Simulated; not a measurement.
# Pt: single-point calculation

Pt (P2₁/m, 4 atoms in the cell), computed with DFT PBE, scalar-relativistic, plane waves, PAW, PAW set soft_1, no spin polarisation.

The structure derives from a Materials Project entry. Figures and captions count atoms from 1; the log counts them from 0 in places.

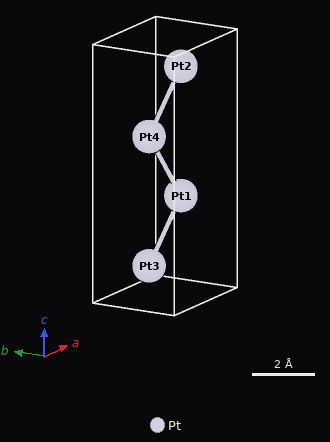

**Figure 1.** The input geometry (ball-and-stick view of the cell of the calculation, seen at an oblique angle; atoms are numbered from 1 in the order of the input).

Input
```yaml
crystal:
  lattice:
    - [2.7585277425, 0.0, 0.0]
    - [-1.3792638713, 2.3889551021, 0.0]
    - [0.0, 0.0, 9.5613355052]
  atoms:
    - { symbol: Pt, position: [0.6380153327, 0.4116102335, 0.375] }
    - { symbol: Pt, position: [0.6380153327, 0.4116102335, 0.875] }
    - { symbol: Pt, position: [0.3619846673, 0.5883897665, 0.125] }
    - { symbol: Pt, position: [0.3619846673, 0.5883897665, 0.625] }
basis:
  ecutwfc: 420
kpoints:
  mp_grid: { grid: [18, 18, 6] }
hamiltonian:
  xc: pbe
  pseudopotentials: { kind: paw, paw: { folder: soft_1 } }
scf:
  occupations: { method: gaussian, width: 0.15 }
output:
  forces: true
  stress: true
  eigenvalues: true
  write_density: true
  write_potential: true
  elf: true
  volumetric_format: npy
```

Command:
```bash
dft run input.yaml --threads 4 --pin off --max-ram 8192MiB --backend cpu --events-out ev --progress --plain --runs-dir out
```

Log
```
Engine: dft, aarch64-unknown-linux-gnu
Pseudopotentials: kind: paw
Pseudopotential: Pt, paw, valence charge 18, recommended cutoff 420 eV (normal), [file]
Functional definition: PBE
  parameter kappa = 0.804
  parameter beta = 0.06672455060314922
  exchange = pbe_x(kappa = kappa, mu = beta*pi^2/3)
  correlation = pbe_c(beta = beta)
Crystal: 4 atoms, lattice volume = 63.009 Å³
Basis set: ecut = 420 eV, 1201 PW (Γ), exchange–correlation on 40×40×128 points (8 copies of the dense FFT grid, shifted against one another)
Bands: 44, of which v1, the nominal top of the filled ones, is band 36 counted from 1 (35 counted from 0)
Symmetry: 8 space group operations
Space group: P21/m (ITA 11), of the structure as read, at distance tolerance 4.0e-5 Å
k-points: 656 of 1944
Non-local potential: Pt, projectors of the file, l = 0: 3, l = 1: 2, l = 2: 2, l = 3: 1
PAW form: soft (Blöchl's): semilocal exchange-correlation on the pseudo side does not see the compensation charge
PAW one-centre angular grid: Pt, 590 points (default); XC on 64 Gauss nodes
Initial density: superposition of atomic densities (chi_scale 0.1, normalization cell)
Initial wavefunctions: pseudopotential atomic-orbital guess
Functional: x = pbe(κ = 0.804, μ = 0.2195149727645171), c = pbe(β = 0.06672455060314922)
SCF iter   1: F=—  HF=-50099.862259 eV  |F-HF|=—  |Δ(HF+E_count)|=         —  Δρ=8.79e-2  dr2=4.44e0  ethr=3.10e-3  ⟨swp⟩=5.3  Hψ=91417  notcnv=0  defer=28
preconditioner: auto → Kerker (q_TF=auto, 2.790 Å⁻¹)  [metal: Δε(μ)=0.003 eV  Ē_g=8.963 eV  σ=0.150 eV  W_gap=0.01  n_scr=26 (ndim 8)  ℏωp=29.6 eV  f_vac=0.000  D(μ)=5.12/eV (n_scr^D=64)]
SCF iter   2: F=—  HF=-50098.834865 eV  |F-HF|=—  |Δ(HF+E_count)|=    1.03e0  Δρ=4.61e-2  dr2=1.21e0  ethr=3.10e-3  ⟨swp⟩=3.0  Hψ=50378  notcnv=0  defer=1359
SCF iter   3: F=—  HF=-50098.492772 eV  |F-HF|=—  |Δ(HF+E_count)|=   3.42e-1  Δρ=6.53e-3  dr2=1.43e-2  ethr=1.68e-3  ⟨swp⟩=2.0  Hψ=43848  notcnv=0  defer=1359
SCF iter   4: F=—  HF=-50098.494359 eV  |F-HF|=—  |Δ(HF+E_count)|=   1.59e-3  Δρ=1.09e-3  dr2=7.22e-4  ethr=1.99e-5  ⟨swp⟩=1.6  Hψ=40981  notcnv=0  defer=1341
SCF iter   5: F=—  HF=-50098.494446 eV  |F-HF|=—  |Δ(HF+E_count)|=   8.73e-5  Δρ=3.38e-4  dr2=4.93e-5  ethr=1.00e-6  ⟨swp⟩=2.0  Hψ=40144  notcnv=0  defer=1341
SCF iter   6: F=—  HF=-50098.494384 eV  |F-HF|=—  |Δ(HF+E_count)|=   6.19e-5  Δρ=5.36e-5  dr2=1.34e-6  ethr=6.85e-8  ⟨swp⟩=2.8  Hψ=53858  notcnv=0  defer=1341
SCF iter   7: F=-50098.494384 eV  HF=-50098.494384 eV  |F-HF|=1.25e-8  |Δ(HF+E_count)|=   2.92e-7  Δρ=9.29e-6  dr2=4.28e-8  ethr=1.39e-10  ⟨swp⟩=12.1  Hψ=184283  notcnv=0
SCF 1 converged in 7 iterations: F = -50098.494384 eV  dr2 = 4.28e-8
  greatest PAW one-centre occupation: 1.000 electrons in one spin orbital (limit 2), on the Pt atom at site 3 (counted from 0), in its partial waves of l = 0
```

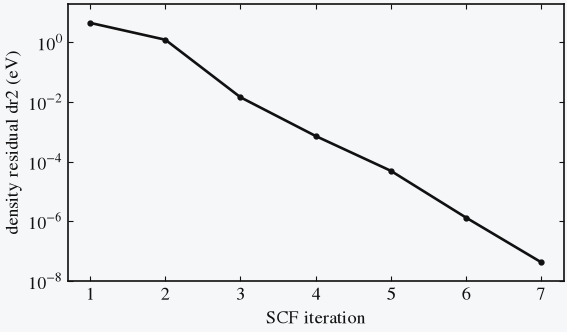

**Figure 2.** Convergence of the self-consistent field: density residual dr2 against the SCF iteration. The residual falls at every step.

```
SCF converged after 7 iterations
Free energy (F): -50098.494384 eV
Harris-Foulkes:  -50098.494384 eV  (|F-HF|=1.25e-8)
Internal energy: -50098.433815 eV  (E = F + TS)
E sigma→0 (E₀):  -50098.464100 eV
Entropy (-TS):   -0.060569 eV (-15.142 meV/atom)
Fermi energy:    22.077280 eV
--- Per-component energies (eV) ---
  E_band       = -596.976460
  E_kinetic    = 2386.529996
  E_local      = -5978.542248  (includes V_loc(G=0)·N_el)
  E_nonlocal   = 815.246349
  E_hartree    = 2267.511295
  E_xc         = -928.856961
  E_vxc        = -1084.908221  (∫ρ·V_xc dr)
  E_paw        = -37935.452584  (= ΣΔE_a)
  E_vpaw       = -1270.318674  (= ΣTr[D̂ρ^β])
  E_aug_tail   = 0.004582  (compensation charges beyond the density's cutoff)
  E_ewald      = -10724.874244
  E_smearing   = -0.060569  (= −TS)
  E_closure    = -0.000000  (closes the sum)
  Σ components = -50098.494384   (vs F -50098.494384, Δ=0.00e0)
--- Forces (eV/Å), atoms counted from 1 ---
  atom   1  Pt     0.50221332    -0.06042324    -0.00000000
  atom   2  Pt     0.50221332    -0.06042324    -0.00000000
  atom   3  Pt    -0.50221332     0.06042324     0.00000000
  atom   4  Pt    -0.50221332     0.06042324     0.00000000
  max |Σ_I F_I| component: 1.11e-16 eV/Å
--- Stress (GPa, compression-positive) ---
        0.970660      -1.627823       0.000000
       -1.627824      -0.207594       0.000000
        0.000000       0.000000      10.805087
  P = ⅓ Tr σ = 3.8561 GPa (38.561 kbar)
--- Band table (eV; the first three rows and the last of 656) ---
  k-point 0: bands = ["-76.3706", "-76.3561", "-76.3561", "-76.3416", "-30.7050", "-30.5070", "-30.5070", "-30.4058", "-30.3480", "-30.3480", "-30.3437", "-30.3055", "-30.2960", "-30.2960", "-30.2877", "-30.2495", "12.3266", "14.0829", "14.0829", "15.0821", "17.3948", "17.7477", "17.7477", "18.5933", "18.5933", "18.6059", "18.7817", "18.8249", "18.8249", "18.8669", "19.2071", "19.8132", "20.7056", "21.1437", "21.1437", "21.3163", "21.3163", "21.3308", "21.3644", "22.0078", "27.0829", "33.8658", "33.8658", "37.3262"]
  k-point 1: bands = ["-76.3701", "-76.3599", "-76.3524", "-76.3421", "-30.6981", "-30.5562", "-30.4628", "-30.4063", "-30.3493", "-30.3441", "-30.3415", "-30.3052", "-30.2985", "-30.2934", "-30.2882", "-30.2557", "12.3878", "13.6556", "14.4537", "15.0657", "17.3925", "17.5345", "18.1150", "18.5907", "18.6082", "18.6223", "18.7641", "18.7705", "18.8490", "18.9003", "19.1892", "19.8387", "20.7378", "20.8710", "21.0882", "21.2081", "21.3539", "21.3774", "21.4117", "21.9867", "27.4616", "32.5149", "35.0443", "37.3208"]
  k-point 2: bands = ["-76.3687", "-76.3634", "-76.3489", "-76.3436", "-30.6778", "-30.6040", "-30.4313", "-30.4087", "-30.3484", "-30.3452", "-30.3256", "-30.3043", "-30.3008", "-30.2908", "-30.2902", "-30.2724", "12.5677", "13.2296", "14.7290", "15.0122", "17.3891", "17.4326", "18.5734", "18.6161", "18.6169", "18.6493", "18.7188", "18.8002", "18.8415", "18.9839", "19.1392", "19.8297", "20.5590", "20.6097", "20.8260", "21.0847", "21.3765", "21.4035", "21.6316", "21.9204", "28.4204", "31.0891", "35.9893", "37.1773"]
  k-point 655: bands = ["-76.3388", "-76.3388", "-76.3257", "-76.3257", "-30.7747", "-30.7747", "-30.7730", "-30.7730", "-30.4930", "-30.4930", "-30.4149", "-30.4149", "-30.3753", "-30.3753", "-30.3200", "-30.3200", "15.5630", "15.5630", "15.7635", "15.7635", "16.3350", "16.3350", "17.1409", "17.1409", "19.3660", "19.3660", "19.7840", "19.7840", "20.6814", "20.6814", "21.4010", "21.4010", "22.3297", "22.3297", "22.5818", "22.5818", "24.1779", "24.1779", "24.7524", "24.7524", "29.3625", "29.3625", "29.7123", "29.7123"]
```

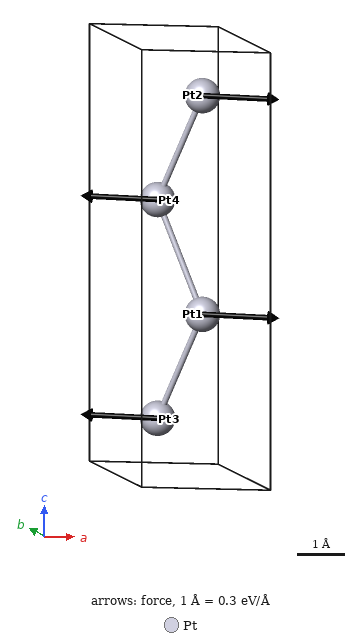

**Figure 3.** Forces on the atoms as black arrows (ball-and-stick view of the cell of the calculation, seen slightly off an axis; atoms are numbered from 1 in the order of the input). The largest act on all 4 Pt atoms (0.51 eV/Å). The geometry is not a stationary point of this energy.

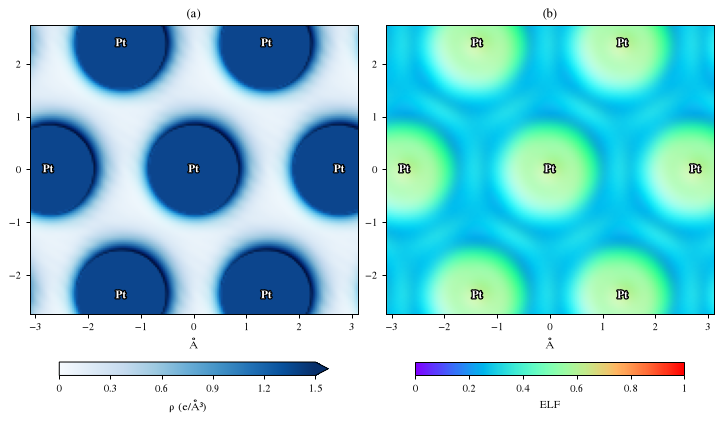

**Figure 4.** (a) valence charge density (pseudo); (b) ELF on the (001) plane of the calculation cell. The section cuts through Pt sites. Pt–Pt (2.76 Å): ρ at the midpoint is about 0.38 e/Å³; the ELF is about 0.30 at the midpoint (no localised pair between them). Away from the nuclei the density in this plane falls to 0.28 e/Å³ at its lowest. The strong features right at Pt lie inside the PAW spheres (semicore, d or f shells) and say nothing about bonding. Core electrons are frozen (PAW), so the fields are smoothed inside the atomic spheres.

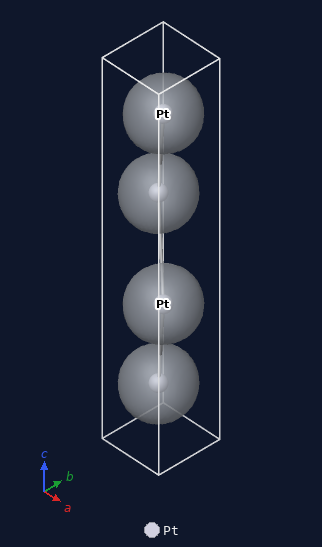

**Figure 5.** Isosurface of the valence charge density (pseudo) at 1 e/Å³ (grey), seen at an oblique angle. Sticks mark near contacts. The outline is the calculation cell. At this value the density breaks into separate islands; it holds about 75 % of the electrons treated as valence (semicore included). It is pinched off along the Pt–Pt (2.63 Å) and Pt–Pt (2.76 Å) contacts. On the grid the lowest density along these lines, outside the cores, is 0.49 e/Å³ (Pt–Pt, 2.63 Å) and 0.38 e/Å³ (Pt–Pt, 2.76 Å).

Results in brief

```csv
quantity,value
outcome,converged
space group (tolerance 0.01 Å),P2₁/m (11)
electrons treated,72
free energy,−50098.4944 eV
Fermi energy,22.077 eV
gap on the k-point mesh,none (metallic)
pressure,3.86 GPa
largest force (length of the vector),0.506 eV/Å
hardware,"4 threads of Arm Neoverse N1, 98 GiB of memory available, shared host"
wall time,47 s (CPU time 3.1 min)
peak memory,1.3 GiB
```

Notes

Spin–orbit coupling is left out, which matters for Pt.
